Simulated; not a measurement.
**CH7AlB2: single points with varied inputs**

How do the results and run time of CH7AlB2 respond when the settings are drawn wide?

Program: an electronic-structure code, Gaussian basis. Level of theory: the settings change from run to run. These are calculated values, not measurements.

**1. The molecule**

The structure was relaxed beforehand with PBE0-D4 in a triple-zeta def2 set.

SMILES `B[CH](B)[AlH2]`, 11 atoms, charge 0, spin multiplicity 1.

Atoms are counted from 1 here; the program's logs count them from 0.

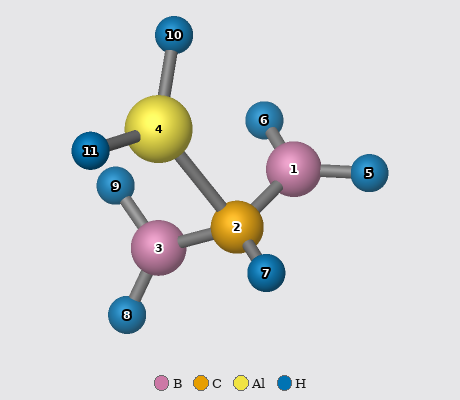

The geometry (boron pink, carbon amber, aluminium yellow, hydrogen blue); atoms are numbered from 1 in the order of the file.

**2. r2SCAN/x2c-TZVPPall**

Options: unrestricted orbitals, D4 dispersion, high accuracy.

Input file in.yaml:

```yaml
crystal:
  periodic: [false, false, false]
  atoms:
    - {symbol: B, position_ang: [-0.824545, 1.257556, 0.006022]}
    - {symbol: C, position_ang: [-0.852996, -0.259749, 0.006724]}
    - {symbol: B, position_ang: [0.048424, -0.779832, 1.083709]}
    - {symbol: Al, position_ang: [0.943695, -0.368189, -0.962672]}
    - {symbol: H, position_ang: [-1.798262, 1.878444, -0.306777]}
    - {symbol: H, position_ang: [0.153758, 1.860093, 0.351825]}
    - {symbol: H, position_ang: [-1.773735, -0.768215, -0.258076]}
    - {symbol: H, position_ang: [-0.167311, -1.570221, 1.947606]}
    - {symbol: H, position_ang: [1.240413, -0.403351, 1.023968]}
    - {symbol: H, position_ang: [1.750950, 0.911470, -1.403127]}
    - {symbol: H, position_ang: [1.344809, -1.815006, -1.468501]}
basis:
  gaussian: {orbitals: x2c-TZVPPall}
magnetization: {spin_polarized: true, initial_magnetization: 0}
hamiltonian: {xc: {name: r2SCAN}, dispersion: d4}
accuracy: high
output: {forces: true}
```

Command:

```console
> dft run in.yaml --threads 2 --pin off --events-out ev --progress --plain --max-ram 4352MiB
```

The log of the run, cut to the lines that bear on the results:

```text
Functional definition: r2SCAN
  name "r2SCAN"
  cite "Furness, Kaplan, Ning, Perdew & Sun, J. Phys. Chem. Lett. 11, 8208 (2020) doi:10.1021/acs.jpclett.0c02405"
  cite "Furness, Kaplan, Ning, Perdew & Sun, J. Phys. Chem. Lett. 11, 9248 (2020) doi:10.1021/acs.jpclett.0c03077"
  parent r2scan
[...]
4076 factors; integrals over basis functions are off by at most 3.8e-9 eV
[...]
mean field -9111.00183071 eV, -334.8231416197 hartree, gradient 6.5e-8 eV, S^2 0.000000; 0 other end points of the search recorded, 0 dependent functions left out
[...]
reference -9111.00183571 eV, -334.8231418036 hartree; 18, 18 occupied and 215, 215 virtual orbitals, 4076 factors
Total energy: -9111.05189900 eV, -334.8249815954 hartree
Relativity: scalar
Atom 0 at    -0.824545     1.257556     0.006022 Å, force     0.008309     0.089277    -0.010218 eV/Å
Atom 1 at    -0.852996    -0.259749     0.006724 Å, force    -0.008007    -0.011285    -0.025434 eV/Å
Atom 2 at     0.048424    -0.779832     1.083709 Å, force     0.049685    -0.051442     0.017627 eV/Å
Atom 3 at     0.943695    -0.368189    -0.962672 Å, force     0.030208     0.001943     0.037492 eV/Å
Atom 4 at    -1.798262     1.878444    -0.306777 Å, force     0.025811    -0.025853     0.010503 eV/Å
Atom 5 at     0.153758     1.860093     0.351825 Å, force    -0.055546    -0.013137     0.000942 eV/Å
Atom 6 at    -1.773735    -0.768215    -0.258076 Å, force     0.001019     0.000994     0.007512 eV/Å
Atom 7 at    -0.167311    -1.570221     1.947606 Å, force     0.004293     0.037534    -0.022440 eV/Å
Atom 8 at     1.240413    -0.403351     1.023968 Å, force    -0.028536    -0.017582    -0.010998 eV/Å
Atom 9 at     1.750950     0.911470    -1.403127 Å, force    -0.016226    -0.046580    -0.006362 eV/Å
Atom 10 at     1.344809    -1.815006    -1.468501 Å, force    -0.011010     0.036131     0.001376 eV/Å
Dipole moment:    -0.072155    -0.126192     0.065088 e Å
```

Wall time 47 s (2 threads of Arm Neoverse V1, shared host); peak memory 1.7 GiB.

Largest force 0.090 eV/Å, dipole 0.77 D, ⟨S²⟩ 0.000.

**3. PBE/pcseg-2**

Options: multiplicity 3, D3(BJ) dispersion, relativity set to none.

in.yaml, as its differences from that of step 2:

```diff
@@ -15,6 +15,5 @@
 basis:
-  gaussian: {orbitals: x2c-TZVPPall}
-magnetization: {spin_polarized: true, initial_magnetization: 0}
-hamiltonian: {xc: {name: r2SCAN}, dispersion: d4}
-accuracy: high
+  gaussian: {orbitals: pcseg-2}
+magnetization: {spin_polarized: true, initial_magnetization: 2}
+hamiltonian: {xc: {name: PBE}, dispersion: d3bj, pseudopotentials: {relativity: none}}
 output: {forces: true}
```

The command is unchanged.

The log of the run, cut to the lines that bear on the results:

```text
Functional definition: PBE
  name "PBE"
  cite "Perdew, Burke & Ernzerhof, Phys. Rev. Lett. 77, 3865 (1996) doi:10.1103/PhysRevLett.77.3865"
  parent pbe
[...]
1140 factors; their error is unknown
[...]
mean field -9088.78422628 eV, -334.0066597165 hartree, gradient 9.5e-6 eV, S^2 2.004372; 8 other end points of the search recorded, 0 dependent functions left out
[...]
reference -9088.78429595 eV, -334.0066622768 hartree; 19, 17 occupied and 203, 205 virtual orbitals, 1140 factors
Total energy: -9089.00209581 eV, -334.0146662740 hartree
Atom 0 at    -0.824545     1.257556     0.006022 Å, force    -0.254833     0.618249    -0.455255 eV/Å
Atom 1 at    -0.852996    -0.259749     0.006724 Å, force    -1.709792     0.867548    -0.045053 eV/Å
Atom 2 at     0.048424    -0.779832     1.083709 Å, force     1.807326    -0.846979     0.865961 eV/Å
Atom 3 at     0.943695    -0.368189    -0.962672 Å, force     0.508037     0.209897     0.342461 eV/Å
Atom 4 at    -1.798262     1.878444    -0.306777 Å, force    -0.304179     0.153318     0.193322 eV/Å
Atom 5 at     0.153758     1.860093     0.351825 Å, force     0.088232     0.133834    -0.285606 eV/Å
Atom 6 at    -1.773735    -0.768215    -0.258076 Å, force     0.053264    -0.479613    -0.767609 eV/Å
Atom 7 at    -0.167311    -1.570221     1.947606 Å, force    -0.021892    -0.295921     0.270640 eV/Å
Atom 8 at     1.240413    -0.403351     1.023968 Å, force    -0.095263     0.141530     0.203515 eV/Å
Atom 9 at     1.750950     0.911470    -1.403127 Å, force     0.282280    -0.007136     0.066427 eV/Å
Atom 10 at     1.344809    -1.815006    -1.468501 Å, force    -0.353179    -0.494727    -0.388801 eV/Å
Dipole moment:    -0.173659    -0.019882    -0.156341 e Å
```

Wall time 20 s (2 threads of Arm Neoverse V1, shared host); peak memory 0.64 GiB.

Largest force 2.176 eV/Å, dipole 1.13 D, ⟨S²⟩ 2.004.

**4. HSE06/aug-pcseg-2**

in.yaml, as its differences from that of step 3:

```diff
@@ -15,5 +15,4 @@
 basis:
-  gaussian: {orbitals: pcseg-2}
-magnetization: {spin_polarized: true, initial_magnetization: 2}
-hamiltonian: {xc: {name: PBE}, dispersion: d3bj, pseudopotentials: {relativity: none}}
+  gaussian: {orbitals: aug-pcseg-2}
+hamiltonian: {xc: {name: HSE06}}
 output: {forces: true}
```

The command is unchanged.

The log of the run, cut to the lines that bear on the results:

```text
Functional definition: HSE06
  name "HSE06"
  cite "Heyd, Scuseria & Ernzerhof, J. Chem. Phys. 118, 8207 (2003) doi:10.1063/1.1564060"
  cite "Krukau, Vydrov, Izmaylov & Scuseria, J. Chem. Phys. 125, 224106 (2006) doi:10.1063/1.2404663"
  cite "Heyd & Scuseria, J. Chem. Phys. 120, 7274 (2004) doi:10.1063/1.1668634"
  cite "Ernzerhof & Perdew, J. Chem. Phys. 109, 3313 (1998) doi:10.1063/1.476928"
  cite "Perdew, Burke & Ernzerhof, Phys. Rev. Lett. 77, 3865 (1996) doi:10.1103/PhysRevLett.77.3865"
  parent pbe
[...]
  # The whole range is PBE's own exchange, as in plane waves. The composition of these papers is wPBEh.
[...]
1365 factors; their error is unknown
209 factors; integrals over basis functions are off by at most 1.8e-6 eV
[...]
Atom 1 at    -0.852996    -0.259749     0.006724 Å, force     0.002555    -0.003033     0.002526 eV/Å
Atom 2 at     0.048424    -0.779832     1.083709 Å, force     0.015266     0.002513    -0.000847 eV/Å
Atom 3 at     0.943695    -0.368189    -0.962672 Å, force     0.003234    -0.000990     0.020476 eV/Å
Atom 4 at    -1.798262     1.878444    -0.306777 Å, force     0.013331    -0.008364     0.005267 eV/Å
Atom 5 at     0.153758     1.860093     0.351825 Å, force    -0.017577    -0.006386    -0.005760 eV/Å
Atom 6 at    -1.773735    -0.768215    -0.258076 Å, force     0.014746     0.008088     0.004631 eV/Å
Atom 7 at    -0.167311    -1.570221     1.947606 Å, force     0.004407     0.013201    -0.016268 eV/Å
Atom 8 at     1.240413    -0.403351     1.023968 Å, force    -0.030176    -0.010280    -0.009358 eV/Å
Atom 9 at     1.750950     0.911470    -1.403127 Å, force    -0.004444    -0.014793    -0.001170 eV/Å
Atom 10 at     1.344809    -1.815006    -1.468501 Å, force    -0.000035     0.010502    -0.001787 eV/Å
Dipole moment:    -0.063553    -0.123254     0.060755 e Å
```

Run time: 16 s. Hardware: 2 threads of Arm Neoverse V1, shared host; peak memory 1.3 GiB.

Largest force 0.033 eV/Å, dipole 0.73 D.

**5. B2PLYP/ANO-RCC-VTZP**

Set apart from the defaults: density fitting with def2-universal-jkfit.

in.yaml, as its differences from that of step 4:

```diff
@@ -15,4 +15,4 @@
 basis:
-  gaussian: {orbitals: aug-pcseg-2}
-hamiltonian: {xc: {name: HSE06}}
+  gaussian: {orbitals: ANO-RCC-VTZP, fitting: {mean_field: def2-universal-jkfit}}
+hamiltonian: {xc: {name: B2PLYP}}
 output: {forces: true}
```

Launched as before.

The log of the run, cut to the lines that bear on the results:

```text
Functional definition: B2PLYP
  name "B2PLYP"
  cite "Grimme, J. Chem. Phys. 124, 034108 (2006) doi:10.1063/1.2148954"
  cite "Becke, Phys. Rev. A 38, 3098 (1988) doi:10.1103/PhysRevA.38.3098"
  cite "Lee, Yang & Parr, Phys. Rev. B 37, 785 (1988) doi:10.1103/PhysRevB.37.785"
[...]
479 factors; integrals over basis functions are off by at most 9.9e-1 eV
[...]
mean field -9103.57745895 eV, -334.5503009898 hartree, gradient 3.9e-6 eV, S^2 0.000000; 0 other end points of the search recorded, 0 dependent functions left out
8 core orbitals not correlated: weight in the atoms' cores, before any rotation towards them, 1.000 or more for the frozen orbitals, at most 0.000 for the correlated occupied ones
reference -9103.57766128 eV, -334.5503084257 hartree; 10, 10 occupied and 204, 204 virtual orbitals, 479 factors
second order -15.74138667 eV of doubles, -0.00000000 eV of singles
[...]
Atom 1 at    -0.852996    -0.259749     0.006724 Å, force    -0.003922    -0.015758    -0.019920 eV/Å
Atom 2 at     0.048424    -0.779832     1.083709 Å, force     0.096416    -0.135011     0.252781 eV/Å
Atom 3 at     0.943695    -0.368189    -0.962672 Å, force     0.215365    -0.081251    -0.211113 eV/Å
Atom 4 at    -1.798262     1.878444    -0.306777 Å, force     0.140682    -0.079471     0.038403 eV/Å
Atom 5 at     0.153758     1.860093     0.351825 Å, force    -0.168276    -0.089917    -0.052980 eV/Å
Atom 6 at    -1.773735    -0.768215    -0.258076 Å, force     0.112097     0.066255     0.042049 eV/Å
Atom 7 at    -0.167311    -1.570221     1.947606 Å, force     0.033049     0.102675    -0.136950 eV/Å
Atom 8 at     1.240413    -0.403351     1.023968 Å, force    -0.198516    -0.051968    -0.006752 eV/Å
Atom 9 at     1.750950     0.911470    -1.403127 Å, force    -0.072618    -0.136989     0.031748 eV/Å
Atom 10 at     1.344809    -1.815006    -1.468501 Å, force    -0.027743     0.134646     0.033277 eV/Å
Dipole moment:    -0.063004    -0.121855     0.063209 e Å
```

Run time: 21 s. Hardware: 2 threads of Arm Neoverse V1, shared host; peak memory 0.67 GiB.

Largest force 0.315 eV/Å, dipole 0.73 D.

**6. wB97X-V/x2c-TZVPPall**

This run has multiplicity 3.

in.yaml, as its differences from that of step 5:

```diff
@@ -15,4 +15,5 @@
 basis:
-  gaussian: {orbitals: ANO-RCC-VTZP, fitting: {mean_field: def2-universal-jkfit}}
-hamiltonian: {xc: {name: B2PLYP}}
+  gaussian: {orbitals: x2c-TZVPPall}
+magnetization: {spin_polarized: true, initial_magnetization: 2}
+hamiltonian: {xc: {name: wB97X-V}}
 output: {forces: true}
```

Launched as before.

The log of the run, cut to the lines that bear on the results:

```text
Functional definition: wB97X-V
  name "wB97X-V"
  cite "Mardirossian & Head-Gordon, Phys. Chem. Chem. Phys. 16, 9904 (2014) doi:10.1039/C3CP54374A"
  cite "Becke, J. Chem. Phys. 107, 8554 (1997) doi:10.1063/1.475007"
  cite "Vydrov & Van Voorhis, J. Chem. Phys. 133, 244103 (2010) doi:10.1063/1.3521275"
[...]
      + integral(e_c_pw_opposite_spin*poly(b97_u_opposite, cos0, cos1)) + vv10(b, c)
1216 factors; their error is unknown
341 factors; integrals over basis functions are off by at most 8.6e-6 eV
[...]
mean field -9107.17833279 eV, -334.6826306628 hartree, gradient 1.4e-5 eV, S^2 2.004974; 4 other end points of the search recorded, 0 dependent functions left out
[...]
reference -9107.17833159 eV, -334.6826306186 hartree; 19, 17 occupied and 214, 216 virtual orbitals, 1216 factors
Total energy: -9107.17833159 eV, -334.6826306186 hartree
Relativity: scalar
[...]
Atom 1 at    -0.852996    -0.259749     0.006724 Å, force    -2.844018     0.461676    -0.416377 eV/Å
Atom 2 at     0.048424    -0.779832     1.083709 Å, force     3.086605    -1.334691     1.242380 eV/Å
Atom 3 at     0.943695    -0.368189    -0.962672 Å, force     1.637389    -0.985942     0.417692 eV/Å
Atom 4 at    -1.798262     1.878444    -0.306777 Å, force    -0.043589     0.048656     0.054294 eV/Å
Atom 5 at     0.153758     1.860093     0.351825 Å, force    -0.108840    -0.142678    -0.071489 eV/Å
Atom 6 at    -1.773735    -0.768215    -0.258076 Å, force     0.233648    -0.279913    -0.728693 eV/Å
Atom 7 at    -0.167311    -1.570221     1.947606 Å, force    -0.258201    -0.015578     0.103005 eV/Å
Atom 8 at     1.240413    -0.403351     1.023968 Å, force    -0.218637     0.048562     0.006379 eV/Å
Atom 9 at     1.750950     0.911470    -1.403127 Å, force    -0.247071     0.099947     0.044061 eV/Å
Atom 10 at     1.344809    -1.815006    -1.468501 Å, force    -0.518512     0.030474    -0.256666 eV/Å
Dipole moment:    -0.298155     0.127357    -0.224261 e Å
```

Run time: 42 s. Hardware: 2 threads of Arm Neoverse V1, shared host; peak memory 0.92 GiB.

Largest force 3.585 eV/Å, dipole 1.89 D, ⟨S²⟩ 2.005.

(Part 1 of 2 ends here.)
